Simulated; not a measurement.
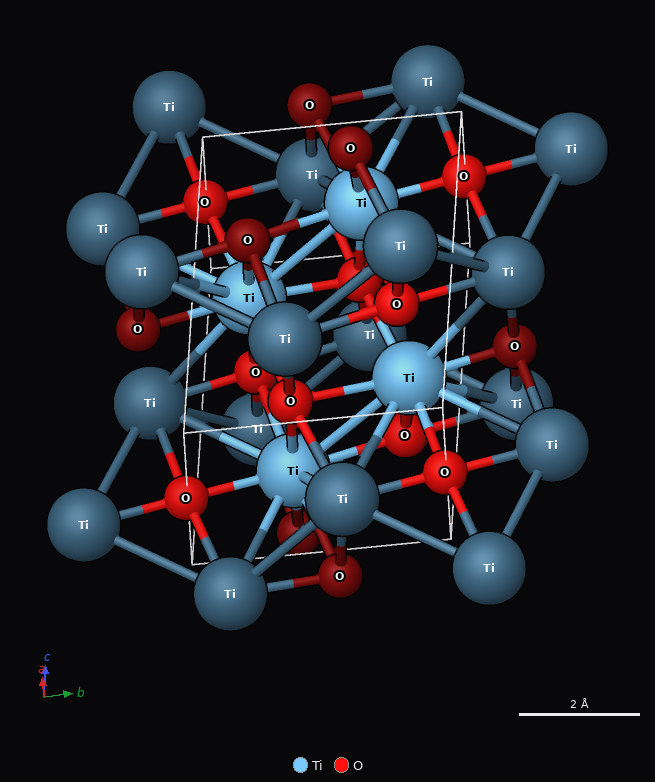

Fig. 1: The input geometry (ball-and-stick view of the cell of the calculation, set on other vectors, seen at an oblique angle; neighbours outside the cell are drawn fainter). An atom can appear more than once, as a periodic image.

# Single-point calculation, with input and output: Ti4O5

- system: Ti4O5 (P1, 9 atoms in the cell)
- method: DFT PBEsol, scalar-relativistic, plane waves, PAW, no spin polarisation

The structure derives from a Materials Project entry. It belongs to a series of runs on one base structure; here: all atoms moved at random (sigma 0.06 A a component), cell strained at random (sigma 0.03). Figures and captions count atoms from 1; the log counts them from 0 in places.

### Output
```
Engine: dft, x86_64-unknown-linux-gnu
Pseudopotentials: kind: paw
Pseudopotential: Ti, paw, valence charge 12, recommended cutoff 420 eV (normal), Ti.paw
Pseudopotential: O, paw, valence charge 6, recommended cutoff 420 eV (normal), O.paw
Functional definition: PBEsol
  exchange = pbesol_x
  correlation = pbesol_c
Crystal: 9 atoms, lattice volume = 88.515 Å³
Basis set: ecut = 420 eV, 1729 PW (Γ), exchange–correlation on 72×72×72 points (8 copies of the dense FFT grid, shifted against one another)
Bands: 48, of which v1, the nominal top of the filled ones, is band 39 counted from 1 (38 counted from 0)
Symmetry: 1 space group operations
Space group: P1 (ITA 1), of the structure as read, at distance tolerance 4.5e-5 Å
k-points: 868 of 1728 (time reversal used)
Non-local potential: Ti, projectors of the file, l = 0: 3, l = 1: 2, l = 2: 3, l = 3: 1
Non-local potential: O, projectors of the file, l = 0: 2, l = 1: 2, l = 2: 1
PAW form: soft (Blöchl's): semilocal exchange-correlation on the pseudo side does not see the compensation charge
PAW frozen core: Ti, regenerated for the run's functional, and the local potential with it (the file was generated under x = pbe(κ = 0.804, μ = 0.2195149727645171), c = pbe(β = 0.06672455060314922))
PAW frozen core: O, regenerated for the run's functional, and the local potential with it (the file was generated under x = pbe(κ = 0.804, μ = 0.2195149727645171), c = pbe(β = 0.06672455060314922))
PAW one-centre angular grid: Ti, 590 points (default); XC on 64 Gauss nodes
PAW one-centre angular grid: O, 110 points (default); XC on 64 Gauss nodes
Initial density: superposition of atomic densities (neutral atoms: chi_scale 0, normalization atom), corrected by the library's trained network
Initial wavefunctions: pseudopotential atomic-orbital guess
Functional: x = pbesol(κ = 0.804, μ = 0.12345679012345678), c = pbesol(β = 0.046)
SCF iter   1: F=—  HF=-12711.133206 eV  |F-HF|=—  |Δ(HF+E_count)|=         —  Δρ=1.66e-2  dr2=1.86e-1  ethr=1.77e-3  ⟨swp⟩=4.1  Hψ=153531  notcnv=0
preconditioner: auto → LDOS  [metal: Δε(μ)=0.002 eV  Ē_g=10.271 eV  σ=0.150 eV  W_gap=0.01  n_scr=26 (ndim 8)  ℏωp=26.8 eV  f_vac=0.025  D(μ)=4.11/eV (n_scr^D=36)  β→1.0]
SCF iter   2: F=—  HF=-12711.116787 eV  |F-HF|=—  |Δ(HF+E_count)|=   1.64e-2  Δρ=1.34e-2  dr2=1.06e-1  ethr=2.39e-4  ⟨swp⟩=3.0  Hψ=93625  notcnv=0  defer=1491
SCF iter   3: F=—  HF=-12711.087120 eV  |F-HF|=—  |Δ(HF+E_count)|=   2.97e-2  Δρ=1.18e-3  dr2=1.01e-3  ethr=1.36e-4  ⟨swp⟩=2.0  Hψ=66458  notcnv=0  defer=1491
SCF iter   4: F=—  HF=-12711.087128 eV  |F-HF|=—  |Δ(HF+E_count)|=   8.47e-6  Δρ=4.00e-4  dr2=1.09e-4  ethr=1.29e-6  ⟨swp⟩=2.1  Hψ=61124  notcnv=0  defer=1491
SCF iter   5: F=—  HF=-12711.087106 eV  |F-HF|=—  |Δ(HF+E_count)|=   2.26e-5  Δρ=7.06e-5  dr2=3.32e-6  ethr=1.40e-7  ⟨swp⟩=2.0  Hψ=59206  notcnv=0  defer=1491
SCF iter   6: F=—  HF=-12711.087110 eV  |F-HF|=—  |Δ(HF+E_count)|=   4.04e-6  Δρ=2.84e-5  dr2=4.35e-7  ethr=4.26e-9  ⟨swp⟩=2.0  Hψ=75929  notcnv=0  defer=1491
SCF iter   7: F=-12711.087110 eV  HF=-12711.087110 eV  |F-HF|=9.93e-10  |Δ(HF+E_count)|=   7.73e-8  Δρ=6.32e-6  dr2=2.01e-8  ethr=1.28e-10  ⟨swp⟩=17.5  Hψ=310193  notcnv=0
SCF 1 converged in 7 iterations: F = -12711.087110 eV  dr2 = 2.01e-8
  greatest PAW one-centre occupation: 0.999 electrons in one spin orbital (limit 2), on the Ti atom at site 0 (counted from 0), in its partial waves of l = 0
```

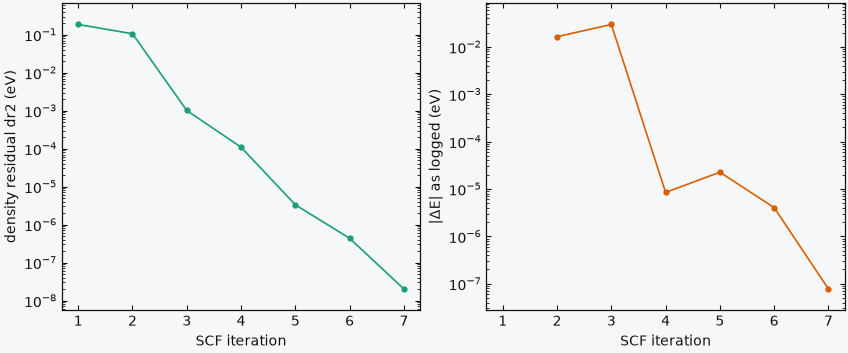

Fig. 2: Convergence of the self-consistent field: density residual dr2 and size of the energy change against the SCF iteration. The residual falls at every step.

```
SCF converged after 7 iterations
Free energy (F): -12711.087110 eV
Harris-Foulkes:  -12711.087110 eV  (|F-HF|=9.93e-10)
Internal energy: -12711.040456 eV  (E = F + TS)
E sigma→0 (E₀):  -12711.063783 eV
Entropy (-TS):   -0.046654 eV (-5.184 meV/atom)
Fermi energy:    15.526844 eV
--- Per-component energies (eV) ---
  E_band       = -491.763807
  E_kinetic    = 1988.383102
  E_local      = -4572.397700  (includes V_loc(G=0)·N_el)
  E_nonlocal   = 278.933073
  E_hartree    = 1820.837439
  E_xc         = -759.256621
  E_vxc        = -964.798076  (∫ρ·V_xc dr)
  E_paw        = -4854.438175  (= ΣΔE_a)
  E_vpaw       = -863.571897  (= ΣTr[D̂ρ^β])
  E_aug_tail   = 0.012749  (compensation charges beyond the density's cutoff)
  E_ewald      = -6613.848300
  E_core_change = 0.733977  (= ΣΔE_core)
  E_smearing   = -0.046654  (= −TS)
  E_closure    = 0.000000  (closes the sum)
  Σ components = -12711.087110   (vs F -12711.087110, Δ=0.00e0)
--- Forces (eV/Å), atoms counted from 1 ---
  atom   1  Ti     0.02709210    -1.46286749     2.87680094
  atom   2  Ti    -1.18687723    -2.55702889     0.09789741
  atom   3  Ti     0.60416582     0.17831206    -0.89154287
  atom   4  Ti    -0.55220756    -1.58463268    -0.19138739
  atom   5  O      0.77825511     1.65818989     0.60767444
  atom   6  O      0.26215847     0.00982573     1.10834509
  atom   7  O      0.40117478     2.06090418    -0.26204866
  atom   8  O     -0.61938459     0.25870427    -3.08576687
  atom   9  O      0.28562861     1.43861852    -0.25996671
  max |Σ_I F_I| component: 2.56e-5 eV/Å
--- Stress (GPa, compression-positive) ---
       -7.929477      16.242565      -0.318432
       16.242565      32.762121       5.960535
       -0.318432       5.960535       2.192351
  P = ⅓ Tr σ = 9.0083 GPa (90.083 kbar)
--- Band table (eV; the first three rows and the last of 868) ---
  k-point 0: bands = ["-42.3256", "-42.1806", "-42.1162", "-42.0854", "-19.1589", "-19.0495", "-19.0152", "-18.8488", "-18.8329", "-18.6743", "-18.6438", "-18.5667", "-18.5203", "-18.4885", "-18.3770", "-18.3102", "-6.2356", "-5.2250", "-4.9198", "-4.7639", "-4.7228", "7.2759", "7.5261", "7.7396", "7.8201", "8.0226", "8.2032", "8.5657", "8.6368", "8.7951", "8.9305", "9.1198", "9.7400", "10.4567", "10.6084", "10.9907", "14.3917", "14.6734", "14.9889", "15.2316", "15.7913", "15.9372", "16.1450", "16.3396", "16.5020", "16.6526", "17.0159", "17.4057"]
  k-point 1: bands = ["-42.3239", "-42.1808", "-42.1181", "-42.0850", "-19.1581", "-19.0462", "-19.0149", "-18.8595", "-18.8209", "-18.6795", "-18.6434", "-18.5657", "-18.5204", "-18.4858", "-18.3823", "-18.3103", "-6.2000", "-5.2358", "-4.9688", "-4.7664", "-4.6969", "7.2637", "7.4427", "7.6818", "7.8800", "8.1062", "8.2360", "8.5591", "8.6812", "8.8102", "8.9906", "9.1618", "9.7037", "10.4146", "10.5525", "10.9025", "14.3964", "14.6430", "14.9847", "15.2329", "15.6368", "15.9483", "16.1634", "16.4178", "16.5723", "16.7568", "16.9604", "17.3605"]
  k-point 2: bands = ["-42.3191", "-42.1817", "-42.1230", "-42.0842", "-19.1546", "-19.0376", "-19.0135", "-18.8783", "-18.8011", "-18.6915", "-18.6394", "-18.5708", "-18.5186", "-18.4785", "-18.3961", "-18.3098", "-6.0973", "-5.2688", "-5.0505", "-4.7979", "-4.6559", "7.2362", "7.3025", "7.6971", "7.9256", "8.1613", "8.3482", "8.5347", "8.7857", "8.9226", "9.0918", "9.2687", "9.6384", "10.2322", "10.4078", "10.7388", "14.3646", "14.4975", "14.9480", "15.2705", "15.5543", "15.9551", "16.2023", "16.4996", "16.6936", "16.8363", "17.0029", "17.3120"]
  k-point 867: bands = ["-42.2901", "-42.1690", "-42.1475", "-42.1024", "-19.1389", "-19.0816", "-18.9685", "-18.8718", "-18.7470", "-18.7023", "-18.6553", "-18.5586", "-18.5381", "-18.4680", "-18.4375", "-18.3331", "-5.4875", "-5.3958", "-5.1243", "-4.9667", "-4.8885", "7.1191", "7.3444", "7.5364", "7.6860", "7.8707", "8.7343", "8.9893", "9.0354", "9.3011", "9.3847", "9.4516", "9.8081", "10.0052", "10.1955", "10.3697", "13.0591", "13.5510", "14.4508", "14.9342", "15.0466", "16.5103", "16.8590", "16.9882", "17.1122", "17.2249", "17.4360", "17.5114"]
```

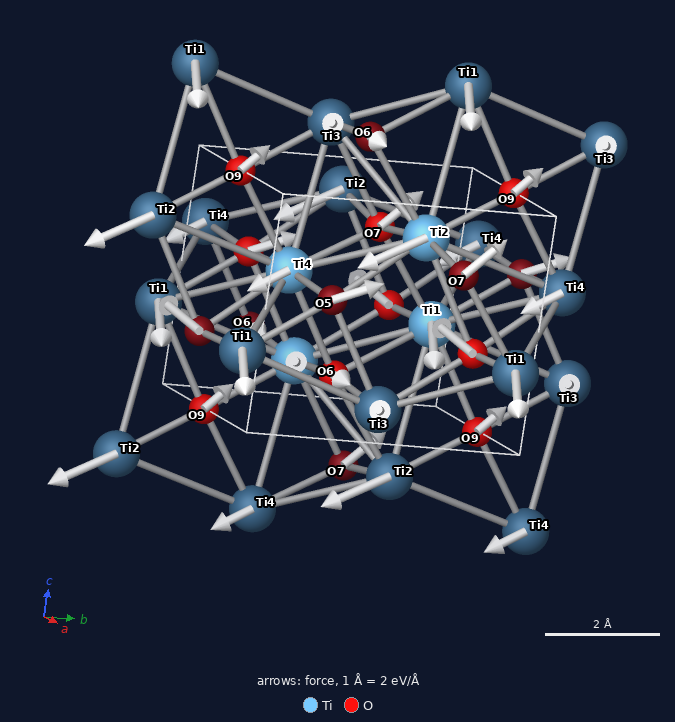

Fig. 3: Forces on the atoms as white arrows (ball-and-stick view of the cell of the calculation, set on other vectors, seen slightly off an axis; neighbours outside the cell are drawn fainter; atoms are numbered from 1 in the order of the input). The largest act on Ti1 (3.23 eV/Å); O8 (3.16 eV/Å); Ti2 (2.82 eV/Å); O7 (2.12 eV/Å), among others. The geometry is not a stationary point of this energy.

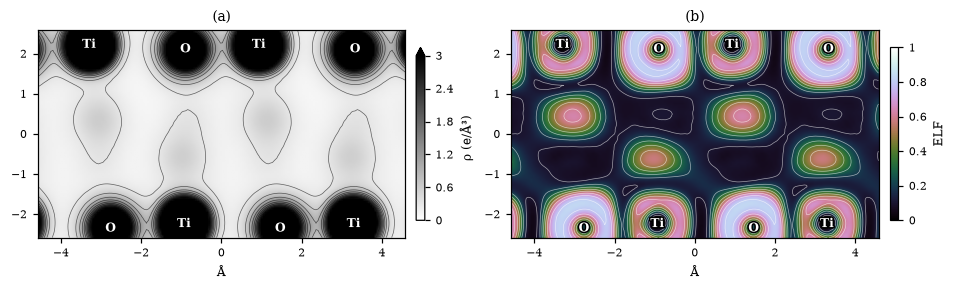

Fig. 4: (a) valence pseudo-density; (b) electron localisation function on the (001) plane of the conventional cell. The section cuts through Ti and O sites. Ti–O (1.84 Å): ρ at the midpoint is about 0.92 e/Å³; the ELF is about 0.20 at the midpoint; no shared pair; the contact is polar. Away from the nuclei the density in this plane falls to 0.11 e/Å³ at its lowest. The strong features right at Ti lie inside the PAW spheres (semicore, d or f shells) and say nothing about bonding. Core electrons are frozen (PAW), so the fields are smoothed inside the atomic spheres.

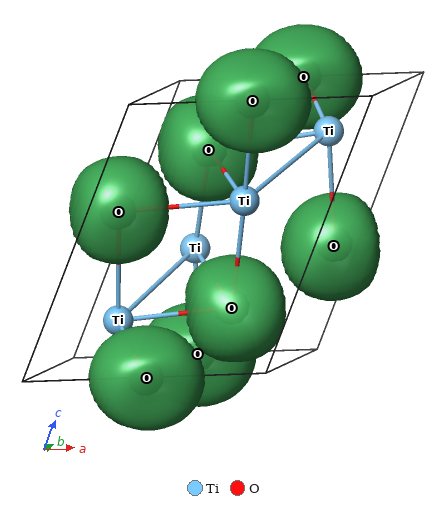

Fig. 5: Isosurface of the electron localisation function at 0.6 (green), seen at an oblique angle. Only the valence region is drawn (cores and ρ < 0.01 e/Å³ removed). Sticks mark near contacts. The outline is the cell set on symmetry axes. Along the contacts the grid gives the following. Ti–O (1.80 Å): the ELF is about 0.20 at the midpoint (no shared pair; the contact is polar). Ti–Ti (2.72 Å): the ELF is about 0.20 at the midpoint (no localised pair between them).

The run was set up as follows.

### Input file
```yaml
crystal:
  lattice:
    - [-3.4540867617, 3.1114934567, 1.9772817103]
    - [3.4566583447, -3.2795886645, 2.2481552405]
    - [3.2887365152, 3.114238418, -2.2440737567]
  atoms:
    - { symbol: Ti, position: [0.5824897653, 0.182377021, 0.8204151918] }
    - { symbol: Ti, position: [0.2120923965, 0.3851845783, 0.6188385871] }
    - { symbol: Ti, position: [0.800423354, 0.6195722078, 0.385839867] }
    - { symbol: Ti, position: [0.4141552969, 0.7965298195, 0.1957151369] }
    - { symbol: O, position: [0.8920299189, 0.2987884287, 0.2067062618] }
    - { symbol: O, position: [0.2873710116, 0.0745969438, 0.3870959] }
    - { symbol: O, position: [0.6778303174, 0.9012389462, 0.5984974955] }
    - { symbol: O, position: [0.1292481903, 0.7353618137, 0.7929713854] }
    - { symbol: O, position: [0.504359749, 0.5063502411, -0.0060798254] }
basis:
  ecutwfc: 420
kpoints:
  mp_grid: { grid: [12, 12, 12] }
hamiltonian:
  xc: pbesol
scf:
  occupations: { method: gaussian, width: 0.15 }
output:
  forces: true
  stress: true
  eigenvalues: true
  write_density: true
  write_potential: true
  elf: true
  volumetric_format: npy
```

Command:
```bash
dft run input.yaml --threads 2 --pin off --max-ram 5120MiB --backend cpu --events-out ev --progress --plain --runs-dir out
```

### Summary

- outcome: converged
- space group (tolerance 0.01 Å): P1 (1)
- electrons treated: 78
- free energy: −12711.0871 eV
- Fermi energy: 15.527 eV
- gap on the k-point mesh: none (metallic)
- pressure: 9.01 GPa
- largest force (length of the vector): 3.227 eV/Å
- hardware: 2 threads of AMD EPYC (Zen 5), 32 GiB of memory available, shared host
- wall time: 71 s (CPU time 2.3 min)
- peak memory: 2.5 GiB
